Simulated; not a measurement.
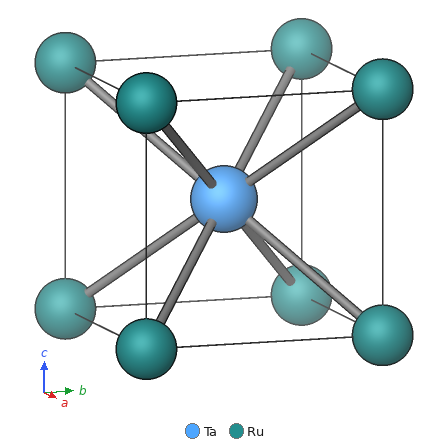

System: a slab cut from TaRu (slab content Ta₉Ru₈), space group Pm-3m (No. 221). The picture shows the bulk cell.

The given structure:
```
CELL_PARAMETERS angstrom
3.17370 0.00000 0.00000
0.00000 3.17370 0.00000
0.00000 0.00000 3.17370
ATOMIC_POSITIONS crystal
Ta 0.50000 0.50000 0.50000
Ru 0.00000 0.00000 0.00000
```

Input of one of the runs behind the figure:
```
crystal:
  lattice:
    - [3.1736664267, 0.0, 0.0]
    - [0.0, 7.096533868, 0.0]
    - [0.0, 0.0, 26.3544541887]
  atoms:
    - { symbol: Ta, position: [0.5, 0.7, 0.2845818755] }
    - { symbol: Ru, position: [0.0, 0.4, 0.311509141] }
    - { symbol: Ta, position: [0.5, 0.1, 0.3384364066] }
    - { symbol: Ru, position: [0.0, 0.8, 0.3653636722] }
    - { symbol: Ta, position: [0.5, 0.5, 0.3922909377] }
    - { symbol: Ru, position: [0.0, 0.2, 0.4192182033] }
    - { symbol: Ta, position: [0.5, 0.9, 0.4461454689] }
    - { symbol: Ru, position: [0.0, 0.6, 0.4730727344] }
    - { symbol: Ta, position: [0.5, 0.3, 0.5] }
    - { symbol: Ru, position: [0.0, 0.0, 0.5269272656] }
    - { symbol: Ta, position: [0.5, 0.7, 0.5538545311] }
    - { symbol: Ru, position: [0.0, 0.4, 0.5807817967] }
    - { symbol: Ta, position: [0.5, 0.1, 0.6077090623] }
    - { symbol: Ru, position: [0.0, 0.8, 0.6346363278] }
    - { symbol: Ta, position: [0.5, 0.5, 0.6615635934] }
    - { symbol: Ru, position: [0.0, 0.2, 0.688490859] }
    - { symbol: Ta, position: [0.5, 0.9, 0.7154181245] }
basis:
  ecutwfc: 420
kpoints:
  mp_grid: { grid: [11, 5, 1] }
hamiltonian:
  xc: pbe
scf:
  occupations: { method: gaussian, width: 0.1 }
output:
  forces: true
  eigenvalues: true
  write_density: true
  write_potential: true
  elf: true
  volumetric_format: npy
relax:
  adjacent_minimum: "off"
  f_tol: 0.02
  max_steps: 60
efield:
  axis: 3
  dipole_correction: true
  ramp_width: 0.04
```

Command:
```bash
dft run input.yaml --threads 8 --pin off --max-ram 15360MiB --backend cpu --events-out ev --progress --plain --runs-dir out
```

Calculation: spacing and rumpling of the atomic planes of a slab cut from the relaxed bulk cell along the Miller plane (conventional indices), bottom to top, after all atoms relax, plane waves with PAW datasets, Γ-centred k mesh. Level: PBE, no spin polarisation.

```
                               setting             value
space group in which the indices count               221
                        Miller index h                 2
                        Miller index k                 1
                        Miller index l                 0
                             top plane                Ta
                          bottom plane                Ta
                                planes                17
                          surface cell            (1, 1)
                 slab thickness as cut           11.35 Å
                                vacuum              15 Å
                          surface area          22.52 Å²
                             surface a           3.174 Å
                             surface b           7.097 Å
                         surface angle              90 °
                            slab atoms                17
                           wave cutoff            420 eV
                                k mesh            11×5×1
                           occupations          Gaussian
                        smearing width            0.1 eV
                              boundary  dipole corrected
```

What does the calculation give for the spacing change of each pair of planes? The cases: 1–2; 2–3; 3–4; 4–5; 5–6; 6–7; 7–8; 8–9; 9–10; 10–11; 11–12; 12–13; 13–14; 14–15; 15–16; 16–17.

The least value, −0.292 Å, is that of 7–8 and 10–11, and the largest, 0.156 Å, that of 8–9 and 9–10. In rising order: 7–8 (−0.292), 10–11 (−0.292), 2–3 (−0.177), 15–16 (−0.177), 4–5 (−0.110), 13–14 (−0.110), 1–2 (−0.083), 16–17 (−0.083), 5–6 (0.099), 12–13 (0.099), 3–4 (0.103), 14–15 (0.103), 6–7 (0.130), 11–12 (0.130), 8–9 (0.156), 9–10 (0.156), in Å. The spacing to next, in Å, is 0.626 for 1–2, 0.532 for 2–3, 0.812 for 3–4, 0.600 for 4–5, 0.809 for 5–6, 0.840 for 6–7, 0.417 for 7–8, 0.866 for 8–9, 0.866 for 9–10, 0.417 for 10–11, 0.840 for 11–12, 0.809 for 12–13, 0.600 for 13–14, 0.812 for 14–15, 0.532 for 15–16 and 0.626 for 16–17. The content of the two planes is Ta and Ru for 1–2, Ru and Ta for 2–3, Ta and Ru for 3–4, Ru and Ta for 4–5, Ta and Ru for 5–6, Ru and Ta for 6–7, Ta and Ru for 7–8, Ru and Ta for 8–9, Ta and Ru for 9–10, Ru and Ta for 10–11, Ta and Ru for 11–12, Ru and Ta for 12–13, Ta and Ru for 13–14, Ru and Ta for 14–15, Ta and Ru for 15–16 and Ru and Ta for 16–17.

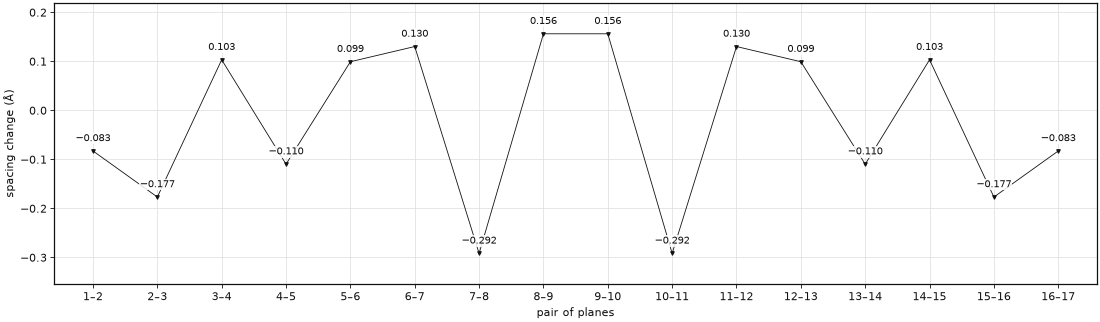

Note: coarse k mesh in the bulk run; k mesh lowers the symmetry in the bulk run; no spin-orbit coupling, which matters for these elements; the slab's middle relaxes too; xc potential rough in thin density.

Wall times: PBE cell relaxation (2 atoms), 3.2 s; PBE single point (2 runs, 2 to 17 atoms), 1.3 to 38 s each; PBE relaxation (17 atoms), 9.4 min. They ran on 8 threads of Arm Neoverse V2. Each time covers all that its run computed. The hosts were shared, and the program was a development build.
